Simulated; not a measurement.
# Single-point calculation of C$_{2}$H$_{2}$FSi (charge +1)

System: C$_{2}$H$_{2}$FSi, charge +1.
Method: RKS r2SCAN-D4/def2-TZVPP.

The geometry comes from this level: PBE0-D4/def2-TZVP.

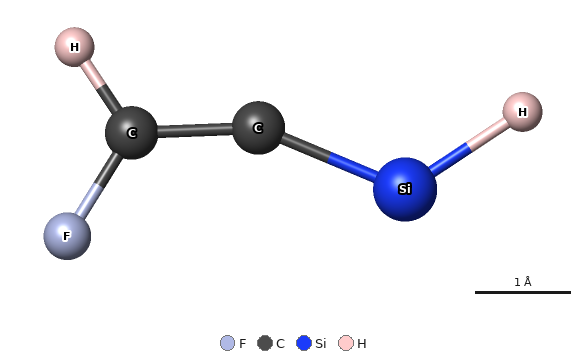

Figure 1. The input geometry (ball-and-stick view, seen on its broad side).

### Input file
```yaml
crystal:
  periodic: [false, false, false]
  atoms:
    - {symbol: F, position_ang: [1.766836, -1.910617, 0.259615]}
    - {symbol: C, position_ang: [1.000118, -1.263184, 1.065608]}
    - {symbol: C, position_ang: [0.167463, -0.292624, 0.681933]}
    - {symbol: Si, position_ang: [-0.566354, 0.728471, -0.430734]}
    - {symbol: H, position_ang: [1.075569, -1.565762, 2.113017]}
    - {symbol: H, position_ang: [-1.586181, 1.740217, -0.061882]}
basis:
  gaussian: {orbitals: def2-TZVPP}
total_charge: 1
hamiltonian: {xc: r2scan, dispersion: d4}
```

Command:
```bash
dft run in.yaml --threads 2 --pin off --events-out ev --progress --plain --max-ram 4352MiB
```

### Log
```
Functional definition: r2SCAN
  name "r2SCAN"
  cite "Furness, Kaplan, Ning, Perdew & Sun, J. Phys. Chem. Lett. 11, 8208 (2020) doi:10.1021/acs.jpclett.0c02405"
  cite "Furness, Kaplan, Ning, Perdew & Sun, J. Phys. Chem. Lett. 11, 9248 (2020) doi:10.1021/acs.jpclett.0c03077"
  parent r2scan
  parameter k0 = 0.174
  parameter k1 = 0.065
  parameter a1 = 4.9479
  exchange = r2scan_x(k0 = k0, k1 = k1, a1 = a1)
  correlation = r2scan_c
922 factors; their error is unknown
mean field evaluation 1: about -12664.9113 eV, gradient 9.2e1 eV
mean field evaluation 2: about -12453.0587 eV, gradient 2.5e2 eV
mean field evaluation 4: about -12680.4871 eV, gradient 5.9e1 eV
mean field evaluation 8: about -12688.0337 eV, gradient 7.7e-1 eV
mean field evaluation 16: about -12688.0128 eV, gradient 1.5e-3 eV
mean field -12688.01277881 eV, -466.2758693772 hartree, gradient 2.7e-5 eV, S^2 0.000000; 0 other end points of the search recorded, 0 dependent functions left out
reference -12688.01278925 eV, -466.2758697609 hartree; 18, 18 occupied and 145, 145 virtual orbitals, 922 factors
Total energy: -12688.03442604 eV, -466.2766648983 hartree
```

### Results in brief

| quantity | value |
| --- | --- |
| outcome | converged |
| total energy | −12688.0344 eV |
| mean-field energy | −12688.0128 eV |
| dispersion energy | −0.0216 eV |
| SCF solution under orbital rotations | stable |
| hardware | 2 threads of Arm Neoverse V1, 23 GiB of memory available, shared host |
| wall time | 3.1 s (CPU time 5.8 s) |
| peak memory | 0.17 GiB |
